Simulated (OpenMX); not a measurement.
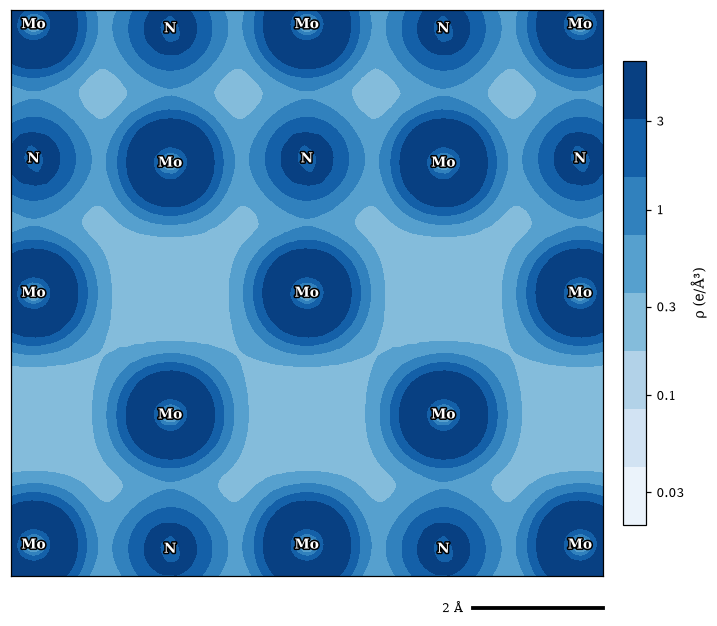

The picture shows: Mo₂N. Valence pseudo-density on the (100) plane of the conventional cell.

Space group I4₁/amd; not relaxed (largest force 1.2 eV/Å); computed pressure about 23 GPa in this cell.

Theory: OpenMX 3.8.5, Kohn-Sham DFT of a periodic cell, PBE, OpenMX 2013 PBE set.

The density is the valence pseudo-density of a pseudopotential calculation; it isn't the true density close to the nuclei.

Interpret the plot.

- The section cuts through Mo and N sites.
- Mo–N (2.06 Å): ρ is about 0.72 e/Å³ halfway.
- Mo–Mo (2.81 Å): the density is about 0.35 e/Å³ at the midpoint.
- Mo–Mo (2.90 Å): ρ at the midpoint is about 0.29 e/Å³.
- Mo–Mo (2.99 Å): the density is about 0.25 e/Å³ at the midpoint.
- Between the atoms the lowest density in this plane is 0.17 e/Å³.

Timing: a run of the PBE band structure behind this (6 atoms in its input) took 3.2 min of wall time on one thread of Arm Neoverse V2. Launch command: `openmx Mo2N.dat -nt 1 > Mo2N.std`. The host was shared, so the time is rough.
